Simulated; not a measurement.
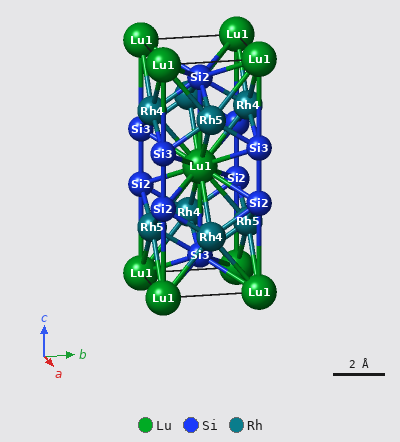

*The starting structure (ball-and-stick view of the cell 2 times as large as that of the calculation, set on its symmetry axes, seen slightly off an axis; atoms are numbered from 1 in the order of the input).*

**Geometry relaxation of LuRh2Si2 (part 1 of 2)**

System: LuRh2Si2 (5 atoms in the cell).
Method: DFT, PBE, plane waves, PAW, no spin polarisation.

The structure derives from an entry of the Crystallography Open Database. Figures and captions count atoms from 1; the log counts them from 0 in places.

**Input file**
```yaml
crystal:
  lattice:
    - [-1.95558343, 1.95558343, 4.7980691961]
    - [1.95558343, -1.95558343, 4.7980691961]
    - [1.95558343, 1.95558343, -4.7980691961]
  atoms:
    - { symbol: Lu, position: [0.0, 0.0, 0.0] }
    - { symbol: Si, position: [0.3810867952, 0.3810867952, 0.0] }
    - { symbol: Si, position: [0.6189132048, 0.6189132048, 0.0] }
    - { symbol: Rh, position: [0.75, 0.25, 0.5] }
    - { symbol: Rh, position: [0.25, 0.75, 0.5] }
basis:
  ecutwfc: 420
kpoints:
  mp_grid: { grid: [6, 6, 6] }
hamiltonian:
  xc: pbe
scf:
  occupations: { method: fermi_dirac, width: 0.15 }
output:
  forces: true
  stress: true
  eigenvalues: true
relax:
  adjacent_minimum: "off"
  f_tol: 0.01
  max_steps: 30
  cell: { stress_tol: 0.1, fix: [volume] }
```

Hardware: 1 thread of AMD EPYC (Zen 3), 32 GiB of memory available, shared host.

Run as:
```bash
dft run input.yaml --threads 1 --pin off --max-ram 2560MiB --backend cpu --events-out ev --progress --plain --runs-dir out
```

**The program's output**
```
basis.fft_grid_basis auto: the FFT boxes are laid along the combinations [[1, 0, 1], [0, 1, 1], [0, 0, 1]] of the cell's own vectors, 3.911, 3.911 and 5.538 Å long. The dense box has 27×27×40 points. Along the cell's own vectors, as sized, it would have 40×40×40, 2.19 times as many. Of the 16 symmetry operations that the crystal satisfies within crystal.symmetry.tolerance (time reversal apart; of a slab, those that keep its plane) the dense box along the cell's own vectors carries 16, and the one as laid loses 12 of those. basis.fft_grid_basis: typed keeps the cell's own vectors: state it where this run's energies or levels are differenced outside the engine with another run's, or held beside a run that keeps those vectors.
band count auto-derived: 42 (N_el = 67.0; filled up to band 34; 41 by the electrons, moments and atoms)
Engine: dft, x86_64-unknown-linux-gnu
Pseudopotentials: kind: paw
Pseudopotential: Lu, paw, valence charge 25, recommended cutoff 420 eV (normal), Lu.paw
Pseudopotential: Si, paw, valence charge 4, recommended cutoff 420 eV (normal), Si.paw
Pseudopotential: Rh, paw, valence charge 17, recommended cutoff 420 eV (normal), Rh.paw
Functional definition: PBE
  parameter kappa = 0.804
  parameter beta = 0.06672455060314922
  exchange = pbe_x(kappa = kappa, mu = beta*pi^2/3)
  correlation = pbe_c(beta = beta)
Crystal: 5 atoms, lattice volume = 73.397 Å³
Basis set: ecut = 420 eV, 1493 PW (Γ), FFT grids on a1+a3, a2+a3, a3, exchange–correlation on 54×54×80 points (8 copies of the dense FFT grid, shifted against one another)
Bands: 42, of which v1, the nominal top of the filled ones, is band 34 counted from 1 (33 counted from 0)
Symmetry: 16 space group operations
Space group: I4/mmm (ITA 139), of the structure as read, at distance tolerance 4.2e-5 Å
k-points: 30 of 216
Non-local potential: Lu, projectors of the file, l = 0: 3, l = 1: 2, l = 2: 2, l = 3: 3
Non-local potential: Si, projectors of the file, l = 0: 2, l = 1: 2, l = 2: 2
Non-local potential: Rh, projectors of the file, l = 0: 3, l = 1: 2, l = 2: 2, l = 3: 1
PAW form: soft (Blöchl's): semilocal exchange-correlation on the pseudo side does not see the compensation charge
PAW one-centre angular grid: Lu, 590 points (default); XC on 64 Gauss nodes
PAW one-centre angular grid: Si, 110 points (default); XC on 64 Gauss nodes
PAW one-centre angular grid: Rh, 590 points (default); XC on 64 Gauss nodes
Initial density: superposition of atomic densities (neutral atoms: chi_scale 0, normalization atom), corrected by the library's trained network
Initial wavefunctions: pseudopotential atomic-orbital guess
Functional: x = pbe(κ = 0.804, μ = 0.2195149727645171), c = pbe(β = 0.06672455060314922)
SCF iter   1: F=—  HF=-28814.898684 eV  |F-HF|=—  |Δ(HF+E_count)|=         —  Δρ=3.70e-3  dr2=7.86e-3  ethr=1.77e-3  ⟨swp⟩=7.4  Hψ=6006  notcnv=0
preconditioner: auto → Kerker (q_TF=auto, 2.687 Å⁻¹)  [metal: Δε(μ)=0.107 eV  Ē_g=10.993 eV  σ=0.150 eV  W_gap=0.17  n_scr=32 (ndim 8)  ℏωp=30.3 eV  f_vac=0.000  D(μ)=1.72/eV (n_scr^D=10)]
SCF iter   2: F=—  HF=-28814.892284 eV  |F-HF|=—  |Δ(HF+E_count)|=   6.40e-3  Δρ=1.74e-3  dr2=1.73e-3  ethr=1.17e-5  ⟨swp⟩=2.9  Hψ=2952  notcnv=0
SCF iter   3: F=—  HF=-28814.892143 eV  |F-HF|=—  |Δ(HF+E_count)|=   1.42e-4  Δρ=6.06e-4  dr2=3.08e-4  ethr=2.58e-6  ⟨swp⟩=2.5  Hψ=2355  notcnv=0
SCF iter   4: F=—  HF=-28814.891993 eV  |F-HF|=—  |Δ(HF+E_count)|=   1.50e-4  Δρ=3.49e-4  dr2=1.13e-4  ethr=4.60e-7  ⟨swp⟩=3.0  Hψ=2465  notcnv=0
SCF iter   5: F=—  HF=-28814.891956 eV  |F-HF|=—  |Δ(HF+E_count)|=   3.70e-5  Δρ=1.35e-4  dr2=2.46e-5  ethr=1.68e-7  ⟨swp⟩=2.1  Hψ=2016  notcnv=0
SCF iter   6: F=—  HF=-28814.891918 eV  |F-HF|=—  |Δ(HF+E_count)|=   3.81e-5  Δρ=2.77e-5  dr2=1.14e-6  ethr=3.68e-8  ⟨swp⟩=2.1  Hψ=2065  notcnv=0
SCF iter   7: F=—  HF=-28814.891918 eV  |F-HF|=—  |Δ(HF+E_count)|=   1.92e-7  Δρ=1.02e-5  dr2=1.62e-7  ethr=1.70e-9  ⟨swp⟩=2.1  Hψ=2215  notcnv=0
SCF iter   8: F=-28814.891918 eV  HF=-28814.891918 eV  |F-HF|=2.00e-9  |Δ(HF+E_count)|=   5.04e-8  Δρ=2.10e-6  dr2=3.75e-9  ethr=1.49e-10  ⟨swp⟩=9.6  Hψ=7701  notcnv=0
SCF 1 converged in 8 iterations: F = -28814.891918 eV  dr2 = 3.75e-9
  greatest PAW one-centre occupation: 1.000 electrons in one spin orbital (limit 2), on the Rh atom at site 4 (counted from 0), in its partial waves of l = 0
relax step   1: F+E_penalty+E_count = -28814.89191767 eV  Δ(F+E_penalty+E_count) = +0.000e0 eV  max|allowed force component| = 2.361e-1 eV/Å  Δτ_max = 0.0000 Å  P = +18.806 GPa  Ω = 73.397 Å³  fix = [volume]  reactions: volume +18.806 GPa  (8 SCF iters, dr2 threshold 1.00e-7 eV, accepted)
Basis set: ecut = 420 eV, 1477 PW (Γ), FFT grids on a1+a3, a2+a3, a3, exchange–correlation on 54×54×80 points (8 copies of the dense FFT grid, shifted against one another)
Initial density: handed on by an earlier stage of this run
Initial wavefunctions: those handed on with the density
iter 1 solved again at ethr=4.94e-7 eV; its pass at ethr=3.10e-3 eV (dr2=3.31e-4 eV) is discarded
SCF iter   1: F=—  HF=-28814.893612 eV  |F-HF|=—  |Δ(HF+E_count)|=         —  Δρ=5.79e-4  dr2=2.87e-4  ethr=4.94e-7  ⟨swp⟩=3.0  Hψ=6644  notcnv=0
preconditioner: auto → Kerker (q_TF=auto, 2.687 Å⁻¹)  [metal: Δε(μ)=0.121 eV  Ē_g=10.990 eV  σ=0.150 eV  W_gap=0.20  n_scr=32 (ndim 8)  ℏωp=30.3 eV  f_vac=0.000  D(μ)=1.71/eV (n_scr^D=10)]
SCF iter   2: F=—  HF=-28814.893550 eV  |F-HF|=—  |Δ(HF+E_count)|=   6.22e-5  Δρ=3.28e-4  dr2=1.31e-4  ethr=4.28e-7  ⟨swp⟩=1.0  Hψ=1260  notcnv=0
SCF iter   3: F=—  HF=-28814.893533 eV  |F-HF|=—  |Δ(HF+E_count)|=   1.75e-5  Δρ=1.01e-4  dr2=5.03e-6  ethr=1.96e-7  ⟨swp⟩=2.0  Hψ=1880  notcnv=0
SCF iter   4: F=—  HF=-28814.893525 eV  |F-HF|=—  |Δ(HF+E_count)|=   7.62e-6  Δρ=7.08e-5  dr2=3.10e-6  ethr=7.51e-9  ⟨swp⟩=3.0  Hψ=2748  notcnv=0
SCF iter   5: F=—  HF=-28814.893524 eV  |F-HF|=—  |Δ(HF+E_count)|=   9.65e-7  Δρ=1.69e-5  dr2=7.46e-7  ethr=4.63e-9  ⟨swp⟩=2.4  Hψ=2249  notcnv=0
SCF iter   6: F=-28814.893524 eV  HF=-28814.893524 eV  |F-HF|=4.29e-8  |Δ(HF+E_count)|=   1.31e-7  Δρ=6.47e-6  dr2=5.11e-8  ethr=7.46e-10  ⟨swp⟩=7.8  Hψ=7049  notcnv=0
SCF 2 converged in 6 iterations: F = -28814.893524 eV  dr2 = 5.11e-8
relax step   2: F+E_penalty+E_count = -28814.89352397 eV  Δ(F+E_penalty+E_count) = -1.606e-3 eV  max|allowed force component| = 5.638e-2 eV/Å  Δτ_max = 0.0065 Å  P = +18.604 GPa  Ω = 73.397 Å³  energy of the carried Pulay correction = -2.919e-17 eV  fix = [volume]  reactions: volume +18.604 GPa  (6 SCF iters, dr2 threshold 5.00e-7 eV, accepted)
iter 1 solved again at ethr=1.27e-7 eV; its pass at ethr=3.10e-3 eV (dr2=8.51e-5 eV) is discarded
SCF iter   1: F=—  HF=-28814.893747 eV  |F-HF|=—  |Δ(HF+E_count)|=         —  Δρ=2.75e-4  dr2=7.34e-5  ethr=1.27e-7  ⟨swp⟩=3.0  Hψ=6585  notcnv=0
preconditioner: auto → Kerker (q_TF=auto, 2.687 Å⁻¹)  [metal: Δε(μ)=0.119 eV  Ē_g=10.989 eV  σ=0.150 eV  W_gap=0.19  n_scr=32 (ndim 8)  ℏωp=30.3 eV  f_vac=0.000  D(μ)=1.72/eV (n_scr^D=10)]
SCF iter   2: F=—  HF=-28814.893707 eV  |F-HF|=—  |Δ(HF+E_count)|=   4.03e-5  Δρ=1.72e-4  dr2=3.35e-5  ethr=1.10e-7  ⟨swp⟩=1.0  Hψ=1261  notcnv=0
SCF iter   3: F=—  HF=-28814.893698 eV  |F-HF|=—  |Δ(HF+E_count)|=   9.06e-6  Δρ=3.44e-5  dr2=4.44e-7  ethr=5.00e-8  ⟨swp⟩=2.0  Hψ=1912  notcnv=0
SCF iter   4: F=—  HF=-28814.893698 eV  |F-HF|=—  |Δ(HF+E_count)|=   7.82e-8  Δρ=1.90e-5  dr2=1.68e-7  ethr=6.63e-10  ⟨swp⟩=3.0  Hψ=2955  notcnv=0
iter 5 did not close the SCF: its close was put off for the readings that it lacked (scf_convergence_deferred on its scf_iter line)
SCF iter   5: F=-28814.893697 eV  HF=-28814.893697 eV  |F-HF|=3.60e-8  |Δ(HF+E_count)|=   2.63e-7  Δρ=7.94e-6  dr2=4.83e-8  ethr=2.51e-10  ⟨swp⟩=3.0  Hψ=2535  notcnv=0
SCF iter   6: F=-28814.893697 eV  HF=-28814.893697 eV  |F-HF|=2.66e-9  |Δ(HF+E_count)|=   9.80e-9  Δρ=2.27e-6  dr2=3.80e-9  ethr=7.20e-11  ⟨swp⟩=5.4  Hψ=6411  notcnv=0
SCF 3 converged in 6 iterations: F = -28814.893697 eV  dr2 = 3.80e-9
relax step   3: F+E_penalty+E_count = -28814.89369734 eV  Δ(F+E_penalty+E_count) = -1.734e-4 eV  max|allowed force component| = 1.559e-2 eV/Å  Δτ_max = 0.0015 Å  P = +18.554 GPa  Ω = 73.397 Å³  energy of the carried Pulay correction = +5.109e-16 eV  fix = [volume]  reactions: volume +18.554 GPa  (6 SCF iters, dr2 threshold 2.68e-7 eV, accepted)
iter 1 solved again at ethr=7.91e-9 eV; its pass at ethr=3.10e-3 eV (dr2=5.30e-6 eV) is discarded
SCF iter   1: F=—  HF=-28814.893750 eV  |F-HF|=—  |Δ(HF+E_count)|=         —  Δρ=7.43e-5  dr2=4.26e-6  ethr=7.91e-9  ⟨swp⟩=3.0  Hψ=6605  notcnv=0
preconditioner: auto → Kerker (q_TF=auto, 2.687 Å⁻¹)  [metal: Δε(μ)=0.121 eV  Ē_g=10.990 eV  σ=0.150 eV  W_gap=0.20  n_scr=32 (ndim 8)  ℏωp=30.3 eV  f_vac=0.000  D(μ)=1.72/eV (n_scr^D=10)]
SCF iter   2: F=—  HF=-28814.893723 eV  |F-HF|=—  |Δ(HF+E_count)|=   2.73e-5  Δρ=4.57e-5  dr2=1.89e-6  ethr=6.36e-9  ⟨swp⟩=1.0  Hψ=1261  notcnv=0
SCF iter   3: F=—  HF=-28814.893722 eV  |F-HF|=—  |Δ(HF+E_count)|=   5.27e-7  Δρ=9.05e-6  dr2=2.58e-8  ethr=2.82e-9  ⟨swp⟩=2.0  Hψ=1929  notcnv=0
SCF iter   4: F=—  HF=-28814.893722 eV  |F-HF|=—  |Δ(HF+E_count)|=   1.05e-8  Δρ=4.32e-6  dr2=8.36e-9  ethr=3.85e-11  ⟨swp⟩=3.2  Hψ=2968  notcnv=0
iter 5 did not close the SCF: its close was put off for the readings that it lacked (scf_convergence_deferred on its scf_iter line)
SCF iter   5: F=-28814.893722 eV  HF=-28814.893722 eV  |F-HF|=8.31e-9  |Δ(HF+E_count)|=   1.19e-8  Δρ=2.10e-6  dr2=2.12e-9  ethr=1.25e-11  ⟨swp⟩=3.0  Hψ=2265  notcnv=0
SCF iter   6: F=-28814.893722 eV  HF=-28814.893722 eV  |F-HF|=7.57e-10  |Δ(HF+E_count)|=   2.10e-9  Δρ=8.58e-7  dr2=3.41e-10  ethr=3.17e-12  ⟨swp⟩=3.9  Hψ=5938  notcnv=0
SCF 4 converged in 6 iterations: F = -28814.893722 eV  dr2 = 3.41e-10
relax step   4: F+E_penalty+E_count = -28814.89372235 eV  Δ(F+E_penalty+E_count) = -2.500e-5 eV  max|allowed force component| = 7.739e-5 eV/Å  Δτ_max = 0.0003 Å  P = +18.563 GPa  Ω = 73.397 Å³  energy of the carried Pulay correction = +1.460e-17 eV  fix = [volume]  reactions: volume +18.563 GPa  (6 SCF iters, dr2 threshold 4.01e-8 eV, accepted)
Initial wavefunctions: pseudopotential atomic-orbital guess (no wavefunctions were taken with the density)
iter 1 solved again at ethr=1.79e-7 eV; its pass at ethr=3.10e-3 eV (dr2=1.20e-4 eV) is discarded
SCF iter   1: F=—  HF=-28814.893742 eV  |F-HF|=—  |Δ(HF+E_count)|=         —  Δρ=3.32e-6  dr2=3.41e-9  ethr=1.79e-7  ⟨swp⟩=4.7  Hψ=10744  notcnv=0
eigensolver tolerance schedule: the retry pair's looser diagonalisation over-reported the residual by 35128.26 of it (diagonalisation noise at an unbounded share of the residual, at the tolerance the schedule requests for it); recorded, not acted on — ethr = c·dr2/N_el stays at c = 1.0e-1
SCF iter   2: F=—  HF=-28814.893717 eV  |F-HF|=—  |Δ(HF+E_count)|=   2.52e-5  Δρ=1.65e-6  dr2=5.50e-10  ethr=5.09e-12  ⟨swp⟩=4.9  Hψ=4596  notcnv=0
SCF iter   3: F=—  HF=-28814.893717 eV  |F-HF|=—  |Δ(HF+E_count)|=  1.24e-10  Δρ=1.12e-6  dr2=2.66e-10  ethr=1.00e-12  ⟨swp⟩=2.3  Hψ=2163  notcnv=0
iter 4 did not close the SCF: its close was put off for the readings that it lacked (scf_convergence_deferred on its scf_iter line)
SCF iter   4: F=-28814.893717 eV  HF=-28814.893717 eV  |F-HF|=1.13e-10  |Δ(HF+E_count)|=  1.78e-10  Δρ=4.96e-7  dr2=9.29e-11  ethr=1.00e-12  ⟨swp⟩=2.0  Hψ=1489  notcnv=0
iter 5 did not close the SCF: its close was put off for the readings that it lacked (scf_convergence_deferred on its scf_iter line)
SCF iter   5: F=-28814.893717 eV  HF=-28814.893717 eV  |F-HF|=1.46e-11  |Δ(HF+E_count)|=  3.64e-12  Δρ=8.81e-8  dr2=9.28e-12  ethr=1.00e-12  ⟨swp⟩=2.0  Hψ=1490  notcnv=0
SCF iter   6: F=-28814.893717 eV  HF=-28814.893717 eV  |F-HF|=0.00e0  |Δ(HF+E_count)|=  7.28e-12  Δρ=4.20e-8  dr2=7.34e-13  ethr=1.00e-12  ⟨swp⟩=5.4  Hψ=5930  notcnv=0
SCF 5 converged in 6 iterations: F = -28814.893717 eV  dr2 = 7.34e-13
relax step   5: F+E_penalty+E_count = -28814.89371696 eV  Δ(F+E_penalty+E_count) = +5.387e-6 eV  max|allowed force component| = 1.084e-4 eV/Å  Δτ_max = 0.0000 Å  P = +18.563 GPa  Ω = 73.397 Å³  fix = [volume]  reactions: volume +18.563 GPa  stress off target by 1.57e-3 GPa on what of the cell is left free  SCF on the basis re-selected at this cell (its energy is not comparable with the rows above)  (6 SCF iters)
```

The PBE fixed-volume relaxation behind this (5 atoms in its input) took 30 s (wall time) on one thread of AMD EPYC 7R43 (Zen 3). The machine was shared with other jobs. The program was a development build.
